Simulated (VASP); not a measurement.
# MnSi: structure and properties in VASP

What structure and properties does optB86b-vdW + U give MnSi, and how near are they to the measured ones? The steps: full relaxation (optB86b-vdW + U), second relaxation, single point with fields (optB86b-vdW + U), bands along the symmetry lines (optB86b-vdW + U), density of states (optB86b-vdW + U), vibrations at Γ (optB86b-vdW + U), volume scan with optB86b-vdW + U, fit for optB86b-vdW + U and independent-particle dielectric function (optB86b-vdW + U). The start is a cell from a database of measured crystal structures.

Calculated with VASP 6.6.1; optB86b-vdW, DFT+U (Mn d 4 eV), spin-polarised from a ferromagnetic start; plane waves and PAW (Mn_pv, Si).

The experiments to compare with:

For MnSi (pure MnSi, comparison value), “Physical properties of (Mn 0.85 Fe 0.15) Si along the critical trajectory” (2019, arxiv:1905.09534) quotes earlier work: lattice constant a (cubic lattice parameter of pure MnSi) 4.5598 Å [Comparison value for pure MnSi quoted without source or measurement temperature].

For MnSi, cubic B20 (cleaved single crystal, RRR about 100, 17 K), “A Raman study of the temperature and magnetic field dependence of electronic and lattice properties in MnSi” (2014, arxiv:1401.2003) gives, by Raman scattering, 532.3 nm: Raman mode (E (lower)) 196.9 ± 0.2 cm⁻¹ [measured in the helimagnetic phase below TC]; Raman mode (E (upper)) 323.4 ± 0.2 cm⁻¹ [measured in the helimagnetic phase below TC].

“Understanding the muSR spectra of MnSi without magnetic polarons” (2014, arxiv:1405.0140) quotes from earlier work for MnSi, cubic B20 (bulk crystal, 0 K): moment of Mn (static ordered moment per Mn, T to 0 K) about 0.4 μB [Rounded literature value for the low-temperature limit].

The database entry behind the starting cell differs from later determinations by our own check (0.1 to 0.3 % short, probably kX units), so it need not match the best structure at ambient conditions.

### 1. Set-up

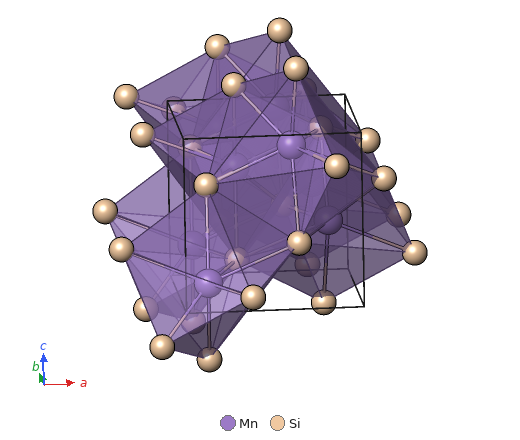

The starting structure, seen slightly off an axis (manganese light purple, silicon light orange). 1×2×1 cells are drawn. Some periodic images of atoms are drawn too.

Structure file:

```cif
data_structure
_symmetry_space_group_name_H-M 'P2_13'
_symmetry_Int_Tables_number 198
_cell_length_a 4.5480
_cell_length_b 4.5480
_cell_length_c 4.5480
_cell_angle_alpha 90.000
_cell_angle_beta 90.000
_cell_angle_gamma 90.000
_cell_volume 94.07
loop_
_atom_site_label
_atom_site_type_symbol
_atom_site_symmetry_multiplicity
_atom_site_Wyckoff_symbol
_atom_site_fract_x
_atom_site_fract_y
_atom_site_fract_z
_atom_site_occupancy
Mn1 Mn 4 a 0.13800 0.13800 0.13800 1
Si1 Si 4 a 0.84600 0.84600 0.84600 1
```

### 2. Full relaxation (optB86b-vdW + U)

Properties are meant for the cell that this level of theory prefers, so cell and atoms are relaxed first (ISIF = 3) until forces and stress are small; EDIFFG sets the threshold. optB86b-vdW pairs nonlocal correlation with a less repulsive exchange of B86b form. LUSE_VDW switches on a nonlocal correlation term for dispersion. A Hubbard U penalises fractional filling of the localised shell, which semilocal functionals favour.

INCAR reads:

```
SYSTEM = MnSi
PREC = Accurate
ENCUT = 400
EDIFF = 1E-06
NELM = 100
ISMEAR = 0
SIGMA = 0.05
LREAL = .FALSE.
ALGO = Normal
GGA = MK
AGGAC = 0
LUSE_VDW = .TRUE.
PARAM1 = 0.1234
PARAM2 = 1
LASPH = .TRUE.
NBANDS = 56
ISPIN = 2
MAGMOM = 4 4 4 4 0 0 0 0
LDAU = .TRUE.
LDAUTYPE = 2
LDAUL = 2 -1
LDAUU = 4 0
LDAUJ = 0 0
LDAUPRINT = 1
LMAXMIX = 4
LORBIT = 11
LWAVE = .FALSE.
LCHARG = .FALSE.
KPAR = 4
IBRION = 2
NSW = 60
ISIF = 3
EDIFFG = -0.01
```

POSCAR reads:

```
MnSi
1.0
    4.5480000000      0.0000000000      0.0000000000
    0.0000000000      4.5480000000      0.0000000000
    0.0000000000      0.0000000000      4.5480000000
Mn Si
4 4
Direct
    0.1380000000      0.1380000000      0.1380000000
    0.3620000000      0.8620000000      0.6380000000
    0.6380000000      0.3620000000      0.8620000000
    0.8620000000      0.6380000000      0.3620000000
    0.8460000000      0.8460000000      0.8460000000
    0.6540000000      0.1540000000      0.3460000000
    0.3460000000      0.6540000000      0.1540000000
    0.1540000000      0.3460000000      0.6540000000
```

KPOINTS reads:

```
Automatic mesh
0
Gamma
5 5 5
0 0 0
```

Potentials, in the order of the species: Mn_pv and Si (PBE family, release 64).

Started as:

```console
mpirun -np 4 vasp_std
```

What it wrote:

```text
[banner, memory and clock lines left out]
running    4 mpi-ranks, on    1 nodes
 distrk:  each k-point on    1 cores,    4 groups
 distr:  one band on    1 cores,    1 groups

 POSCAR found type information on POSCAR MnSi
 POSCAR found :  2 types and       8 ions
|                                                                             |
|               ----> ADVICE to this user running VASP <----                  |
|                                                                             |
|     You have switched on vdW-DFT.                                           |
|     This routine was written and supplied by Jiri Klimes. We recommend      |
|     that you carefully read and cite the following publications:            |
|       J. Klimes, D.R. Bowler, A. Michelides                                 |
|          J. Phys.: Cond Matt. 22 022201 (2010)                              |
|       J. Klimes, D.R. Bowler, A. Michelides                                 |
|          Phys. Rev. B. 83, 195131 (2011)                                    |
|     and references therein.                                                 |
|                                                                             |

|                                                                             |
|               ----> ADVICE to this user running VASP <----                  |
|                                                                             |
|     You enforced a specific xc type in the INCAR file but a different       |
|     [... a line on the potential file left out ...]
|     I HOPE YOU KNOW WHAT YOU ARE DOING!                                     |
|                                                                             |

 LDA part: xc-table for (Slater+PW92), standard interpolation
 POSCAR, INCAR and KPOINTS ok, starting setup
 FFT: planning ... GRIDC
 FFT: planning ... GRID_SOFT
 FFT: planning ... GRID
 WAVECAR not read
 entering main loop
       N       E                     dE             d eps       ncg     rms          rms(c)
DAV:   1     0.742279757591E+03    0.74228E+03   -0.29922E+04  2480   0.121E+03
DAV:   2     0.192756032939E+02   -0.72300E+03   -0.67799E+03  2464   0.393E+02
DAV:   3    -0.311257342270E+02   -0.50401E+02   -0.48717E+02  2728   0.117E+02
DAV:   4    -0.321451381653E+02   -0.10194E+01   -0.10149E+01  2776   0.165E+01
DAV:   5    -0.321605349956E+02   -0.15397E-01   -0.15395E-01  2712   0.217E+00    0.361E+01
DAV:   6    -0.317644584777E+02    0.39608E+00   -0.38866E+01  2680   0.568E+01    0.262E+01
DAV:   7    -0.286803686729E+02    0.30841E+01   -0.12855E+01  2680   0.325E+01    0.100E+01
DAV:   8    -0.287351592125E+02   -0.54791E-01   -0.60008E-01  2808   0.293E+00    0.512E+00
DAV:   9    -0.287274458318E+02    0.77134E-02   -0.15484E-01  2728   0.276E+00    0.196E+00
DAV:  10    -0.287331870837E+02   -0.57413E-02   -0.32597E-02  2928   0.109E+00    0.982E-01
DAV:  11    -0.287333674170E+02   -0.18033E-03   -0.30861E-03  2960   0.394E-01    0.418E-01
DAV:  12    -0.287340237798E+02   -0.65636E-03   -0.12951E-03  2888   0.158E-01    0.137E-01
DAV:  13    -0.287342034421E+02   -0.17966E-03   -0.21605E-04  2896   0.868E-02    0.563E-02
DAV:  14    -0.287342232685E+02   -0.19826E-04   -0.40090E-05  2720   0.316E-02    0.261E-02
DAV:  15    -0.287342305930E+02   -0.73244E-05   -0.87650E-06  2600   0.144E-02    0.174E-02
DAV:  16    -0.287342352081E+02   -0.46151E-05   -0.36612E-06  1824   0.950E-03    0.612E-03
DAV:  17    -0.287342363763E+02   -0.11682E-05   -0.19426E-06  1696   0.641E-03    0.275E-03
DAV:  18    -0.287342364673E+02   -0.90935E-07   -0.48714E-07  1448   0.405E-03
   1 F= -.28734236E+02 E0= -.28731646E+02  d E =-.287342E+02  mag=    10.2110
 curvature:   0.00 expect dE= 0.000E+00 dE for cont linesearch  0.000E+00
 trial: gam= 0.00000 g(F)=  0.628E-01 g(S)=  0.183E+01 ort = 0.000E+00 (trialstep = 0.100E+01)
 search vector abs. value=  0.189E+01
 bond charge predicted
       N       E                     dE             d eps       ncg     rms          rms(c)
DAV:   1    -0.798661789114E+02   -0.51132E+02   -0.52739E+02  2488   0.219E+02    0.815E+01
DAV:   2    -0.110438121657E+03   -0.30572E+02   -0.69222E+02  2696   0.185E+02    0.805E+01
DAV:   3    -0.230747730291E+02    0.87363E+02   -0.13786E+02  2504   0.843E+01    0.291E+01
DAV:   4    -0.258398135066E+02   -0.27650E+01   -0.11773E+01  2560   0.171E+01    0.211E+01
DAV:   5    -0.285341022644E+02   -0.26943E+01   -0.17040E+00  3176   0.932E+00    0.120E+01
DAV:   6    -0.290126062085E+02   -0.47850E+00   -0.34502E+00  3144   0.122E+01    0.754E+00
DAV:   7    -0.294803569471E+02   -0.46775E+00   -0.89889E-01  2704   0.591E+00    0.526E+00
DAV:   8    -0.296623440543E+02   -0.18199E+00   -0.11902E-01  3008   0.242E+00    0.209E+00
DAV:   9    -0.296785030117E+02   -0.16159E-01   -0.45211E-02  2912   0.115E+00    0.114E+00
DAV:  10    -0.296806176611E+02   -0.21146E-02   -0.88611E-03  2672   0.508E-01    0.812E-01
DAV:  11    -0.296830839372E+02   -0.24663E-02   -0.59587E-03  3024   0.496E-01    0.535E-01
DAV:  12    -0.296854838658E+02   -0.23999E-02   -0.20920E-03  2840   0.237E-01    0.405E-01
DAV:  13    -0.296863890274E+02   -0.90516E-03   -0.11470E-03  2848   0.278E-01    0.978E-02
DAV:  14    -0.296864291633E+02   -0.40136E-04   -0.35669E-04  2688   0.132E-01    0.639E-02
DAV:  15    -0.296864504597E+02   -0.21296E-04   -0.51402E-05  2776   0.456E-02    0.178E-02
DAV:  16    -0.296864492317E+02    0.12280E-05   -0.48900E-06  2432   0.155E-02    0.139E-02
DAV:  17    -0.296864503505E+02   -0.11188E-05   -0.13800E-06  1456   0.811E-03    0.111E-02
DAV:  18    -0.296864522065E+02   -0.18560E-05   -0.23028E-06  1904   0.960E-03    0.660E-03
DAV:  19    -0.296864527373E+02   -0.53077E-06   -0.45567E-07  1360   0.383E-03
   2 F= -.29686453E+02 E0= -.29682042E+02  d E =-.952216E+00  mag=    13.4350
[... from here on, the cycles between the ionic steps are left out ...]
   3 F= -.29756886E+02 E0= -.29755275E+02  d E =-.102265E+01  mag=    14.1648
   4 F= -.29758197E+02 E0= -.29755417E+02  d E =-.102396E+01  mag=    14.0888
   5 F= -.29758365E+02 E0= -.29754370E+02  d E =-.102413E+01  mag=    13.9842
   6 F= -.29758859E+02 E0= -.29753969E+02  d E =-.102462E+01  mag=    13.8145
   7 F= -.29752503E+02 E0= -.29748936E+02  d E =-.101827E+01  mag=    13.5519
   8 F= -.29760126E+02 E0= -.29755471E+02  d E =-.102589E+01  mag=    13.6555
   9 F= -.29761286E+02 E0= -.29757624E+02  d E =-.102705E+01  mag=    13.5541
  10 F= -.29761765E+02 E0= -.29757899E+02  d E =-.102753E+01  mag=    13.5658
  11 F= -.29764398E+02 E0= -.29760646E+02  d E =-.263260E-02  mag=    13.5649
  12 F= -.29766119E+02 E0= -.29762519E+02  d E =-.435337E-02  mag=    13.5640
  13 F= -.29765031E+02 E0= -.29761762E+02  d E =-.326574E-02  mag=    13.5623
  14 F= -.29766417E+02 E0= -.29762923E+02  d E =-.465203E-02  mag=    13.5634
  15 F= -.29766416E+02 E0= -.29762913E+02  d E =-.465094E-02  mag=    13.5635
 curvature:  -1.57 expect dE=-0.714E-04 dE for cont linesearch -0.727E-06
 ZBRENT: accuracy reached
 trial: gam= 0.02022 g(F)=  0.302E-04 g(S)=  0.153E-04 ort = 0.371E-04 (trialstep = 0.146E+01)
 search vector abs. value=  0.482E-04
 bond charge predicted
       N       E                     dE             d eps       ncg     rms          rms(c)
DAV:   1    -0.297666187148E+02   -0.20252E-03   -0.14906E-02  3088   0.202E+00    0.227E-01
DAV:   2    -0.297664993307E+02    0.11938E-03   -0.48821E-03  2728   0.563E-01    0.178E-01
DAV:   3    -0.297664610088E+02    0.38322E-04   -0.47530E-04  2576   0.182E-01    0.691E-02
DAV:   4    -0.297664479677E+02    0.13041E-04   -0.30164E-05  2864   0.247E-02    0.268E-02
DAV:   5    -0.297664409441E+02    0.70236E-05   -0.31266E-05  2784   0.410E-02    0.162E-02
DAV:   6    -0.297664407535E+02    0.19055E-06   -0.36306E-06  2480   0.162E-02
  16 F= -.29766441E+02 E0= -.29762883E+02  d E =-.245157E-04  mag=    13.5672
 trial-energy change:   -0.000025  1 .order   -0.000030   -0.000068    0.000008
 step:   1.2222(harm=  1.3045)  dis= 0.00033  next Energy=   -29.766441 (dE=-0.252E-04)
 reached required accuracy - stopping structural energy minimisation
```

Run time: 7.9 min. Hardware: 4 MPI ranks of Intel Xeon 6975P-C (Granite Rapids), shared host; peak memory 1.6 GiB.

Lines that name or quote the potential files are left out of all logs, and their timing lines are given in words.

(Part 1 of 11 ends here.)

[Lines on the potential files, build, host, timing and source positions are cut from VASP's logs without a mark.]

[Logs are printed without paths, hosts, clocks, repeated set-up lines and the standing remarks that a program may print on its own settings, such as how far it seeks lower states.]

[Hosts, paths, dates, database ids (printed as entryN), source tags and the programs' standing remarks are cut or masked in the printed files.]

[A measured line is paired with the nearest computed mode of its activity, which favours agreement.]

[In band tables of VASP the shares of atoms and orbitals are scaled to a sum of 1 inside the atoms' spheres.]
